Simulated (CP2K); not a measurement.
# A series of single points on KI

System: KI (Fm-3m, 2 atoms in the cell).
Method: Kohn-Sham DFT of a periodic cell, PBEsol, GTH-PBE with UZH-TZVP basis, no spin polarisation (CP2K 2026.2).

The 6 runs differ only in the geometry, by an even scaling of the cell at fixed fractional positions. The structure derives from an entry of the Crystallography Open Database.

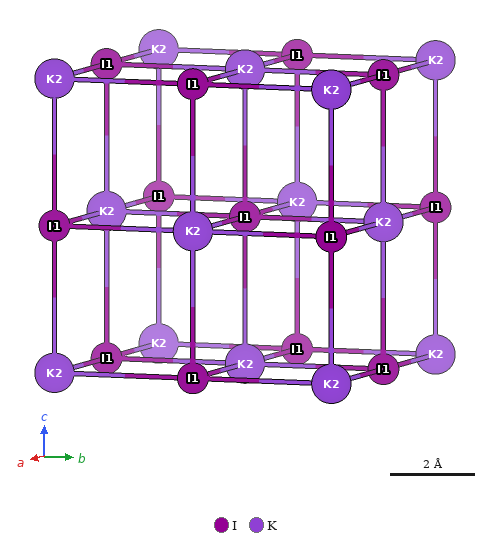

Figure 1. The structure of run 4 (ball-and-stick view of the cell 4 times as large as that of the calculation, set on its symmetry axes, seen slightly off an axis; atoms are numbered from 1 in the order of the input).

## Input of run 4
```
&GLOBAL
  PROJECT ki_eos
  RUN_TYPE ENERGY_FORCE
  PRINT_LEVEL LOW
&END GLOBAL
&FORCE_EVAL
  METHOD QS
  STRESS_TENSOR ANALYTICAL
  &DFT
    BASIS_SET_FILE_NAME BASIS_MOLOPT_UZH
    POTENTIAL_FILE_NAME POTENTIAL_UZH
    WFN_RESTART_FILE_NAME previous-RESTART.kp
    &MGRID
      CUTOFF 450
      REL_CUTOFF 60
      NGRIDS 4
    &END MGRID
    &QS
      METHOD GPW
      EPS_DEFAULT 1.0E-10
    &END QS
    &KPOINTS
      SCHEME MONKHORST-PACK 7 7 7
      GAMMA_CENTERED T
      SYMMETRY T
      SYMMETRY_BACKEND SPGLIB
    &END KPOINTS
    &SCF
      SCF_GUESS RESTART
      EPS_SCF 1.0E-6
      MAX_SCF 100
      ADDED_MOS 10
      CHOLESKY OFF
      EPS_EIGVAL 1.0E-7
      &DIAGONALIZATION ON
        ALGORITHM STANDARD
      &END DIAGONALIZATION
      &MIXING ON
        METHOD BROYDEN_MIXING
        ALPHA 0.4
        BETA 1.5
        NBUFFER 8
      &END MIXING
      &SMEAR ON
        METHOD FERMI_DIRAC
        ELECTRONIC_TEMPERATURE [K] 580.226
      &END SMEAR
    &END SCF
    &XC
      &XC_FUNCTIONAL
        &GGA_X_PBE_SOL
        &END GGA_X_PBE_SOL
        &GGA_C_PBE_SOL
        &END GGA_C_PBE_SOL
      &END XC_FUNCTIONAL
    &END XC
    &PRINT
      &KPOINTS ON
      &END KPOINTS
      &MULLIKEN ON
      &END MULLIKEN
      &MO ON
        ENERGIES T
        OCCUPATION_NUMBERS T
        &EACH
          QS_SCF 0
        &END EACH
        ADD_LAST NUMERIC
      &END MO
    &END PRINT
  &END DFT
  &SUBSYS
    &CELL
      ABC 5.0291860259 5.0291860259 5.0291860259
      ALPHA_BETA_GAMMA 60.0000000006 60.0000000005 60.0000000006
      PERIODIC XYZ
    &END CELL
    &COORD
      SCALED
      I   0.5000000000 0.5000000000 0.5000000000
      K   0.0000000000 0.0000000000 0.0000000000
    &END COORD
    &KIND I
      BASIS_SET TZVP-MOLOPT-PBE-GTH-q7
      POTENTIAL GTH-PBE-q7
    &END KIND
    &KIND K
      BASIS_SET TZVP-MOLOPT-PBE-GTH-q9
      POTENTIAL GTH-PBE-q9
    &END KIND
    &PRINT
      &ATOMIC_COORDINATES ON
      &END ATOMIC_COORDINATES
      &CELL ON
      &END CELL
      &SYMMETRY ON
      &END SYMMETRY
    &END PRINT
  &END SUBSYS
  &PRINT
    &FORCES ON
    &END FORCES
    &STRESS_TENSOR ON
    &END STRESS_TENSOR
  &END PRINT
&END FORCE_EVAL
```

Command:
```bash
OMP_NUM_THREADS=1 cp2k.psmp -i ki_eos.inp -o ki_eos.out
```

Run 2 has the same physical settings and fractional positions; its lattice vectors (Å) are:
```
   4.928575    0.000000    0.000000
   2.464288    4.268271    0.000000
   2.464288    1.422757    4.024165
```

## Results, with one run withheld

| run | volume per atom (Å³) | free energy per atom, from the lowest run given (meV) | pressure (GPa) | gap on the mesh (eV) |
| --- | --- | --- | --- | --- |
| 1 | 41.445 | 3.78 | 0.64 | 3.89 |
| 2 | 42.327 | ? | ? | ? |
| 3 | 43.209 | 0.00 | 0.07 | 3.79 |
| 4 | 44.973 | 1.80 | −0.38 | 3.71 |
| 5 | 45.854 | 4.40 | −0.56 | 3.67 |
| 6 | 46.736 | 7.97 | −0.73 | 3.63 |

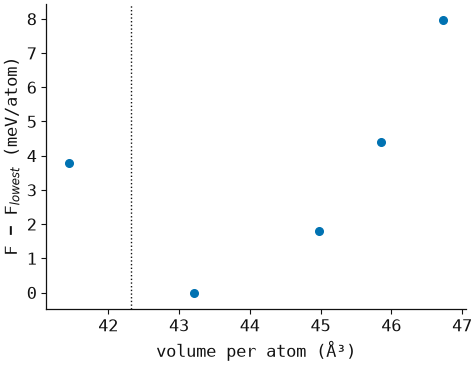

Figure 2. Free energy per atom of the runs given; the dotted line marks run 2.

Estimate the energy of run 2 from the others.

A cubic polynomial in V^(−2/3) (the Birch–Murnaghan form), fitted to the 5 runs given, misses them by under 0.01 meV per atom. With x = V^(−2/3) − 0.07978 Å⁻², it reads F = 0.64809 − 1244.4 x + 5.4829e+05 x² + 3.3849e+06 x³ (meV per atom). At run 2 it gives 1.11 meV per atom, and the run itself gives 1.10. The slope of the fit gives a pressure −dF/dV of 0.34 GPa there, and the run prints 0.34 GPa. The fit has its minimum at 43.456 Å³ per atom, where V d²F/dV² gives 12 GPa: the bulk modulus at this level, since symmetry fixes the shape and the positions. The gap on the mesh goes, without turning, from 3.89 eV in run 1 to 3.63 eV in run 6; run 2 has 3.84 eV. These are gaps of this functional on this mesh, which can miss the band edges; they aren't the measured gap.

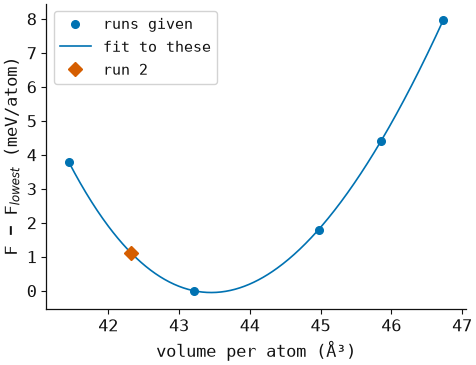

Figure 3. The fit and the withheld run.

## Some lines of the output (run 2)
```
[...]
 CELL| Volume [angstrom^3]:                                            84.654327
 CELL_REF| Volume [angstrom^3]:                                        84.654327
                        Smear method:                                FERMI_DIRAC
  Step     Update method      Time    Convergence         Total energy    Change
  Fermi energy:                                                 0.06851078456539
  Total energy:                                               -39.74385642863817
  Total energy (extrapolated to T->0):                        -39.74385642863815
 MO| E(Fermi):            0.068511 a.u.          1.864273 eV
```

Run times: 6 timed runs behind this (PBEsol single point; inputs of 2 atoms) needed 64 to 77 s of wall time each (median 68 s), on one thread of AMD EPYC 7R43 (Zen 3). The hosts were shared with other jobs.
